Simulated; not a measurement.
# Spin waves in EuPdH₃

EuPdH₃ (space group Pm3̄m, No. 221), a = 3.800 Å. Magnons computed with PBE with a Hubbard term (U − J = 6.0 eV on Eu, a chosen value on which the result depends), from exchange couplings between the atomic moments.

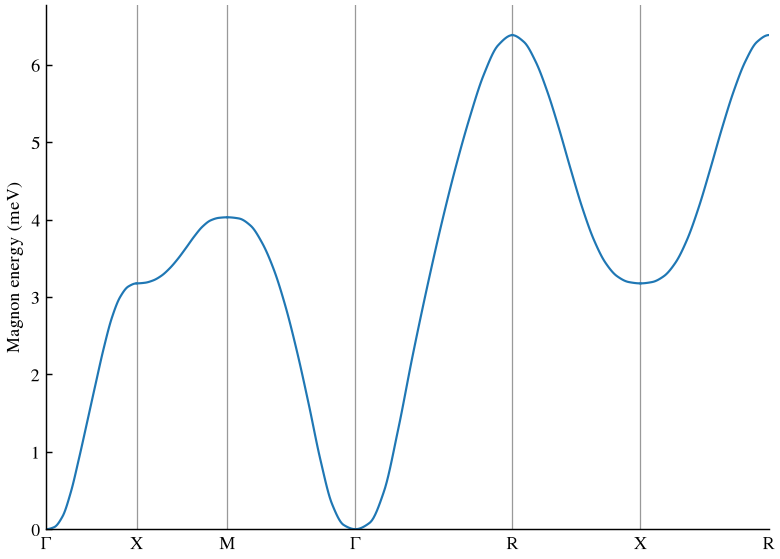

The order computed is ferromagnetic, with moments of 6.81 μB on Eu. Of the magnetic orders that were compared for this material it has the lowest energy; the real crystal may still order differently. The one branch reaches up to 6.4 meV, at R. From Γ towards X the energy starts as the square of the wavevector, as it should in a ferromagnet. Spin–orbit coupling, which would open a small gap at Γ, and the damping by electron–hole excitations are left out. In a metal that damping can wash out the upper part of the spectrum.

Measured cost: 3.7 min on 4 threads of Arm Neoverse V2, shared host (SCF, exchange couplings and bands, from a saved state, PBE+U, spin-polarised, EuH3Pd, 5 atoms, k-mesh 10×10×10, cutoff 420 eV). The earlier runs whose files it reads are not counted.
